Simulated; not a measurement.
# CH₅BN₂: a short trajectory

What does CH₅BN₂ do in its first 15 fs with a Langevin thermostat, with the temperature set to 500 K?

Program: an electronic-structure code, Gaussian basis. Level of theory: BLYP/def2-SVP with D4 dispersion. These are calculated values, not measurements.

## (1) The geometry

An earlier PBE0-D4/def2-TZVP relaxation fixed the geometry.

9 atoms, charge 0, spin multiplicity 1.

Atoms are counted from 1 here; the program's logs count them from 0.

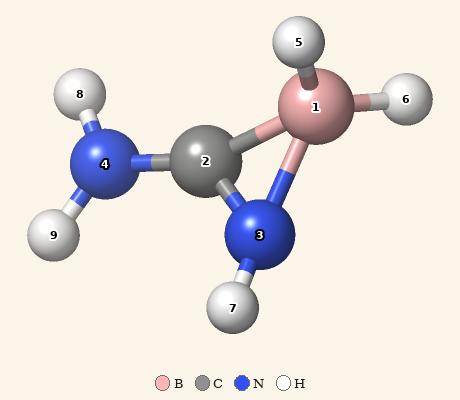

The structure; boron pink, carbon grey, nitrogen blue, hydrogen white; atoms are numbered from 1 in the order of the file.

## (2) The run

Contents of in.yaml:

```yaml
crystal:
  periodic: [false, false, false]
  atoms:
    - {symbol: B, position_ang: [-0.105127, 1.362564, 0.037098]}
    - {symbol: C, position_ang: [-0.091045, -0.198636, -0.120556]}
    - {symbol: N, position_ang: [1.084196, 0.288359, 0.043706]}
    - {symbol: N, position_ang: [-0.572142, -1.426668, -0.158210]}
    - {symbol: H, position_ang: [-0.470548, 1.795944, 1.100336]}
    - {symbol: H, position_ang: [-0.158239, 2.062055, -0.937630]}
    - {symbol: H, position_ang: [1.936407, -0.119415, 0.400314]}
    - {symbol: H, position_ang: [-1.554506, -1.571530, -0.302001]}
    - {symbol: H, position_ang: [0.019505, -2.238974, -0.080157]}
basis:
  gaussian: {orbitals: def2-SVP}
hamiltonian: {xc: {name: BLYP}, dispersion: d4}
md: {timestep: 0.5 fs, n_steps: 30, ensemble: nvt_langevin, temperature: 500, initial_velocities: maxwell_boltzmann, friction: 0.01, seed: 482}
```

Launch:

```sh
$ dft run in.yaml --threads 2 --pin off --events-out ev --progress --plain --max-ram 4352MiB
```

What it wrote:

```text
Functional definition: BLYP
  name "BLYP"
  cite "Becke, Phys. Rev. A 38, 3098 (1988) doi:10.1103/PhysRevA.38.3098"
  cite "Lee, Yang & Parr, Phys. Rev. B 37, 785 (1988) doi:10.1103/PhysRevB.37.785"
  parameter beta = 0.0042
  parameter a = 0.04918
  parameter b = 0.132
  parameter c = 0.2533
  parameter d = 0.349
  exchange = b88_x(beta = beta)
  correlation = lyp_c(a = a, b = b, c = c, d = d)
946 factors; their error is unknown
mean field evaluation 1: about -4758.8720 eV, gradient 6.4e1 eV
mean field evaluation 2: about -4745.7103 eV, gradient 9.8e1 eV
mean field evaluation 4: about -4768.2891 eV, gradient 7.4e0 eV
mean field evaluation 8: about -4768.4054 eV, gradient 1.8e-1 eV
mean field evaluation 16: about -4768.3538 eV, gradient 1.3e-4 eV
mean field -4768.35380423 eV, -175.2337701990 hartree, gradient 1.3e-5 eV, S^2 0.000000; 0 other end points of the search recorded, 0 dependent functions left out
the calculation of the forces begins
reference -4768.35412720 eV, -175.2337820682 hartree; 15, 15 occupied and 66, 66 virtual orbitals, 946 factors
md step     0: t =     0.00 fs  T =   444.4 K  F+E_penalty+E_count = -4768.65717993 eV  E_kin = 0.517040 eV  (28 SCF iters)
these checks for a lower state are left out or cut short: starts, cluster_reference, orbital_swaps, neighbouring_geometries, increment
946 factors; their error is unknown
mean field -4768.35178426 eV, -175.2336959664 hartree, gradient 1.2e-5 eV, S^2 0.000000; 0 other end points of the search recorded, 0 dependent functions left out
the calculation of the forces begins
reference -4768.35210641 eV, -175.2337078053 hartree; 15, 15 occupied and 66, 66 virtual orbitals, 946 factors
md step     1: t =     0.50 fs  T =   448.9 K  F+E_penalty+E_count = -4768.65473231 eV  E_kin = 0.522265 eV  (32 SCF iters, 3 dispersion substeps)
these checks for a lower state are left out or cut short: starts, cluster_reference, orbital_swaps, neighbouring_geometries, increment
946 factors; their error is unknown
mean field evaluation 32: about -4768.3336 eV, gradient 1.2e-5 eV
mean field -4768.33355377 eV, -175.2330260084 hartree, gradient 1.2e-5 eV, S^2 0.000000; 0 other end points of the search recorded, 0 dependent functions left out
the calculation of the forces begins
reference -4768.33387521 eV, -175.2330378213 hartree; 15, 15 occupied and 66, 66 virtual orbitals, 946 factors
md step     2: t =     1.00 fs  T =   417.2 K  F+E_penalty+E_count = -4768.63610069 eV  E_kin = 0.485401 eV  (32 SCF iters, 3 dispersion substeps)
[... from here on, the SCF cycles and remarks between the steps are left out ...]
md step     3: t =     1.50 fs  T =   382.9 K  F+E_penalty+E_count = -4768.60529101 eV  E_kin = 0.445484 eV  (32 SCF iters, 3 dispersion substeps)
md step     4: t =     2.00 fs  T =   348.8 K  F+E_penalty+E_count = -4768.57003810 eV  E_kin = 0.405799 eV  (33 SCF iters, 3 dispersion substeps)
md step     5: t =     2.50 fs  T =   343.0 K  F+E_penalty+E_count = -4768.53644078 eV  E_kin = 0.399054 eV  (33 SCF iters, 3 dispersion substeps)
md step     6: t =     3.00 fs  T =   340.1 K  F+E_penalty+E_count = -4768.51160671 eV  E_kin = 0.395709 eV  (32 SCF iters, 3 dispersion substeps)
md step     7: t =     3.50 fs  T =   333.0 K  F+E_penalty+E_count = -4768.49880233 eV  E_kin = 0.387440 eV  (33 SCF iters, 3 dispersion substeps)
md step     8: t =     4.00 fs  T =   338.5 K  F+E_penalty+E_count = -4768.49591579 eV  E_kin = 0.393844 eV  (33 SCF iters, 3 dispersion substeps)
md step     9: t =     4.50 fs  T =   334.9 K  F+E_penalty+E_count = -4768.49914444 eV  E_kin = 0.389589 eV  (33 SCF iters, 3 dispersion substeps)
md step    10: t =     5.00 fs  T =   338.5 K  F+E_penalty+E_count = -4768.50463753 eV  E_kin = 0.393764 eV  (33 SCF iters, 3 dispersion substeps)
md step    11: t =     5.50 fs  T =   360.3 K  F+E_penalty+E_count = -4768.50481162 eV  E_kin = 0.419191 eV  (33 SCF iters, 3 dispersion substeps)
md step    12: t =     6.00 fs  T =   355.7 K  F+E_penalty+E_count = -4768.49172537 eV  E_kin = 0.413854 eV  (33 SCF iters, 3 dispersion substeps)
md step    13: t =     6.50 fs  T =   338.1 K  F+E_penalty+E_count = -4768.46459396 eV  E_kin = 0.393328 eV  (33 SCF iters, 3 dispersion substeps)
md step    14: t =     7.00 fs  T =   297.6 K  F+E_penalty+E_count = -4768.43104142 eV  E_kin = 0.346183 eV  (33 SCF iters, 3 dispersion substeps)
md step    15: t =     7.50 fs  T =   277.7 K  F+E_penalty+E_count = -4768.39580675 eV  E_kin = 0.323107 eV  (33 SCF iters, 3 dispersion substeps)
md step    16: t =     8.00 fs  T =   269.3 K  F+E_penalty+E_count = -4768.35983424 eV  E_kin = 0.313346 eV  (32 SCF iters, 3 dispersion substeps)
md step    17: t =     8.50 fs  T =   234.7 K  F+E_penalty+E_count = -4768.33059914 eV  E_kin = 0.273063 eV  (50 SCF iters, 3 dispersion substeps)
md step    18: t =     9.00 fs  T =   225.8 K  F+E_penalty+E_count = -4768.31436127 eV  E_kin = 0.262654 eV  (33 SCF iters, 3 dispersion substeps)
md step    19: t =     9.50 fs  T =   224.0 K  F+E_penalty+E_count = -4768.30846081 eV  E_kin = 0.260644 eV  (33 SCF iters, 3 dispersion substeps)
md step    20: t =    10.00 fs  T =   225.8 K  F+E_penalty+E_count = -4768.31019625 eV  E_kin = 0.262736 eV  (33 SCF iters, 3 dispersion substeps)
md step    21: t =    10.50 fs  T =   234.6 K  F+E_penalty+E_count = -4768.32130607 eV  E_kin = 0.272912 eV  (32 SCF iters, 3 dispersion substeps)
md step    22: t =    11.00 fs  T =   273.5 K  F+E_penalty+E_count = -4768.34497988 eV  E_kin = 0.318188 eV  (33 SCF iters, 3 dispersion substeps)
md step    23: t =    11.50 fs  T =   308.8 K  F+E_penalty+E_count = -4768.37747085 eV  E_kin = 0.359215 eV  (33 SCF iters, 3 dispersion substeps)
md step    24: t =    12.00 fs  T =   341.9 K  F+E_penalty+E_count = -4768.40745989 eV  E_kin = 0.397795 eV  (33 SCF iters, 3 dispersion substeps)
md step    25: t =    12.50 fs  T =   369.6 K  F+E_penalty+E_count = -4768.42846206 eV  E_kin = 0.429948 eV  (33 SCF iters, 3 dispersion substeps)
md step    26: t =    13.00 fs  T =   390.0 K  F+E_penalty+E_count = -4768.43671006 eV  E_kin = 0.453662 eV  (33 SCF iters, 3 dispersion substeps)
md step    27: t =    13.50 fs  T =   386.5 K  F+E_penalty+E_count = -4768.42821751 eV  E_kin = 0.449593 eV  (33 SCF iters, 3 dispersion substeps)
md step    28: t =    14.00 fs  T =   385.4 K  F+E_penalty+E_count = -4768.40401788 eV  E_kin = 0.448331 eV  (32 SCF iters, 3 dispersion substeps)
md step    29: t =    14.50 fs  T =   353.2 K  F+E_penalty+E_count = -4768.37185500 eV  E_kin = 0.410920 eV  (33 SCF iters, 3 dispersion substeps)
these checks for a lower state are left out or cut short: starts, cluster_reference, orbital_swaps, neighbouring_geometries, increment
946 factors; their error is unknown
mean field -4768.04949106 eV, -175.2225868964 hartree, gradient 1.3e-5 eV, S^2 0.000000; 0 other end points of the search recorded, 0 dependent functions left out
the calculation of the forces begins
reference -4768.04981434 eV, -175.2225987768 hartree; 15, 15 occupied and 66, 66 virtual orbitals, 946 factors
946 factors; their error is unknown
mean field evaluation 256: about -4768.0493 eV, gradient 3.3e-1 eV
mean field -4768.04949106 eV, -175.2225868964 hartree, gradient 1.3e-5 eV, S^2 0.000000; 1 other end points of the search recorded, 0 dependent functions left out
the calculation of the forces begins
reference -4768.04981434 eV, -175.2225987768 hartree; 15, 15 occupied and 66, 66 virtual orbitals, 946 factors
md step    30: t =    15.00 fs  T =   362.9 K  F+E_penalty+E_count = -4768.34306232 eV  E_kin = 0.422154 eV  (50 SCF iters, 3 dispersion substeps)
Total energy: -4768.34338560 eV, -175.2333873217 hartree
Atom 0 at    -0.067446     1.478601     0.164739 Å, force     0.445107    -2.576342     0.938239 eV/Å
Atom 1 at    -0.110372    -0.199867    -0.129369 Å, force    -0.256999    -0.270507     0.014041 eV/Å
Atom 2 at     1.102357     0.288212    -0.026704 Å, force     0.124270    -0.437047     0.844556 eV/Å
Atom 3 at    -0.591140    -1.503482    -0.178013 Å, force     0.192022     1.472533     0.103428 eV/Å
Atom 4 at    -0.345428     1.940438     1.253529 Å, force     0.062531    -0.384773     0.281388 eV/Å
Atom 5 at    -0.129282     2.195519    -0.709571 Å, force    -0.146788     1.246107    -1.860910 eV/Å
Atom 6 at     2.008914    -0.180685     0.288295 Å, force    -1.077449     0.493718    -0.389214 eV/Å
Atom 7 at    -1.604836    -1.663941    -0.395094 Å, force     1.163315     0.090613     0.446693 eV/Å
Atom 8 at     0.025990    -2.301205     0.082121 Å, force    -0.506010     0.365698    -0.378220 eV/Å
Dipole moment:     0.071178    -1.015237     0.024117 e Å
```

Run time: 33 s. Hardware: 2 threads of Arm Neoverse V2, shared host.

## (3) The trajectory

Every 2 steps, with energies from the start:

```
time (fs)  T (K)  potential (meV)  B1–H6 (Å)
      0.0    444              0.0      1.201
      1.0    417             21.1      1.161
      2.0    349             87.1      1.135
      3.0    340            145.6      1.130
      4.0    339            161.3      1.151
      5.0    338            152.5      1.189
      6.0    356            165.5      1.235
      7.0    298            226.1      1.280
      8.0    269            297.3      1.313
      9.0    226            342.8      1.331
     10.0    226            347.0      1.327
     11.0    274            312.2      1.303
     12.0    342            249.7      1.263
     13.0    390            220.5      1.215
     14.0    385            253.2      1.167
     15.0    363            314.1      1.132
```

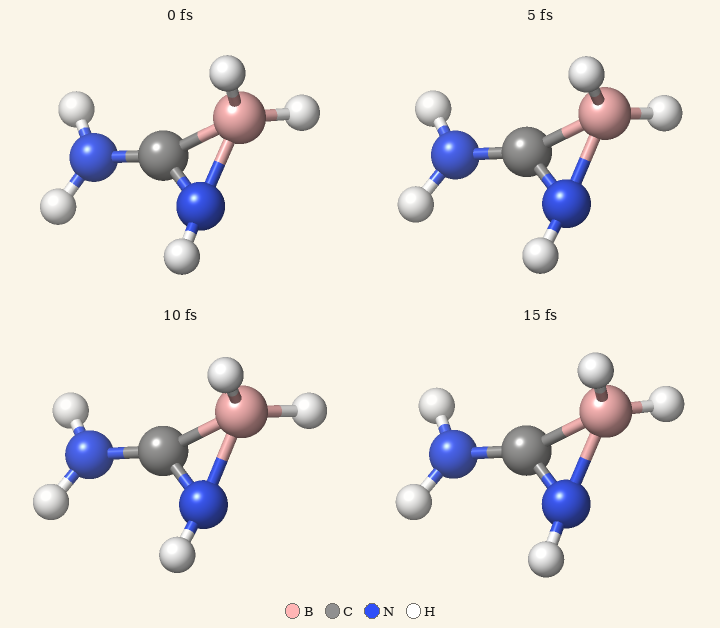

Four frames; sticks are those of the first frame.

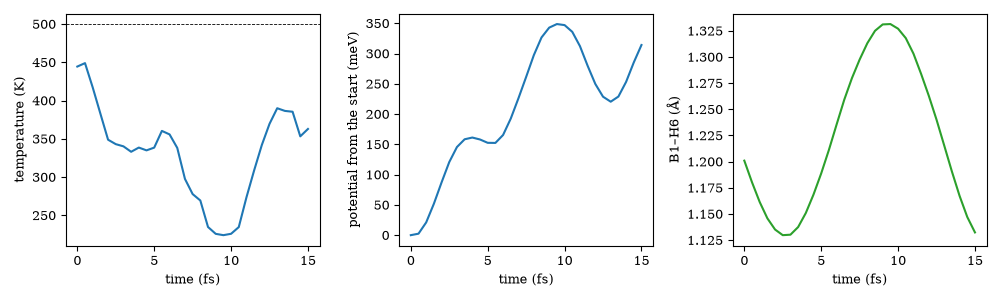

Temperature (the set value dashed), potential energy and the bond that swings most.

Positions (Å) and forces (eV/Å) at 15.0 fs:

```xyz
9

B    -0.067    1.479    0.165    0.445   -2.576    0.938
C    -0.110   -0.200   -0.129   -0.257   -0.271    0.014
N     1.102    0.288   -0.027    0.124   -0.437    0.845
N    -0.591   -1.503   -0.178    0.192    1.473    0.103
H    -0.345    1.940    1.254    0.063   -0.385    0.281
H    -0.129    2.196   -0.710   -0.147    1.246   -1.861
H     2.009   -0.181    0.288   -1.077    0.494   -0.389
H    -1.605   -1.664   -0.395    1.163    0.091    0.447
H     0.026   -2.301    0.082   -0.506    0.366   -0.378
```

## (4) Results

| quantity | value |
| --- | --- |
| length | 30 steps of 0.5 fs |
| temperature, first and last frame | 444, 363 K |
| temperature, second half | mean 304 K, from 224 to 390 K |
| swing of the potential | 349 meV |
| range of B1–H6 | 1.130 to 1.331 Å |

The temperature starts at 444 K and ranges from 224 to 449 K; in so small a system it swings widely. The first value differs from the one set because the log counts other degrees of freedom than the draw of velocities did. B1–H6 swings most, by 0.20 Å; no bond breaks. A run of 15 fs gives no averages.
